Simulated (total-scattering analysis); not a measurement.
# Which pairs make the peaks of G(r)? The case of glassy 70SiO₂–9CoO–20Na₂O (mol %)

The sample is glassy 70SiO₂–9CoO–20Na₂O (mol %) at 300 K, 901 atoms in a periodic box. The method: classical molecular dynamics, Morse and Coulomb pair potential with partial charges (Pedone, Malavasi, Menziani, Cormack and Segre, J. Phys. Chem. B 110, 11780 (2006)). The density is 2.62 g/cm³. All curves are averages over 8.0 ps. How it was made: 901 atoms placed at random at 2.46 g/cm³, melted at 4000 K for 8 ps, cooled at 200 K/ps. So fast a quench leaves no time for crystals.

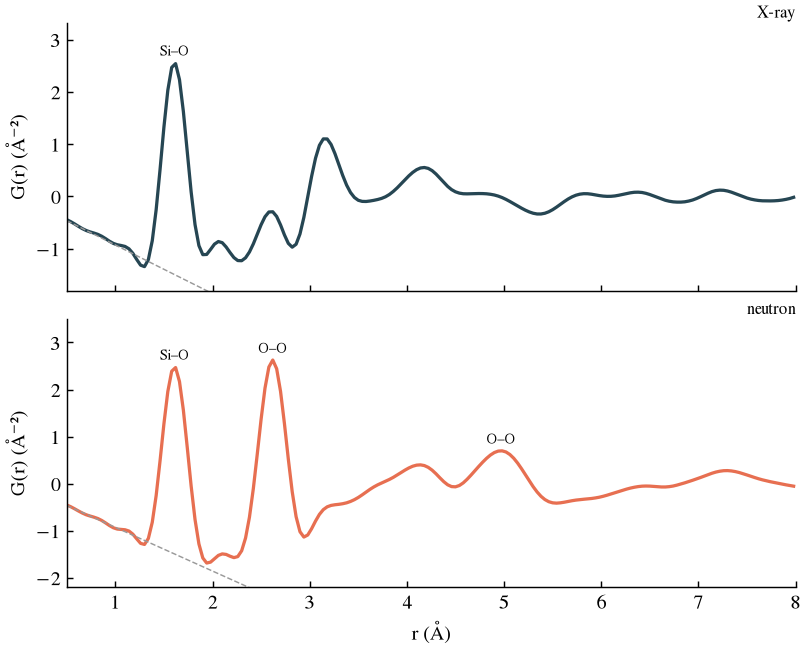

In the X-ray curve the peak at 1.61 Å comes mainly from Si–O pairs. In the neutron curve the peak at 1.61 Å comes mainly from Si–O pairs, that at 2.62 Å from O–O pairs and that at 4.97 Å from O–O pairs. X-rays bring out Si–Si (10 % of their weight at Q = 0, 4 % for neutrons), neutrons O–O (46 % against 20 %). The dashed line is −4πρ₀r, with 0.0740 atoms per Å³; G(r) runs along it at small r, where there are no pairs. The curves include the broadening of a measurement up to Q = 20 Å⁻¹ with a Lorch window.

Unless a measurement is named, the values are calculated.

Measured cost: 86 s on 1 thread of AMD EPYC 9R45 (Zen 5), shared host (LAMMPS, dynamics of 20874 steps in all, Na126Co29Si218O528, 901 atoms).
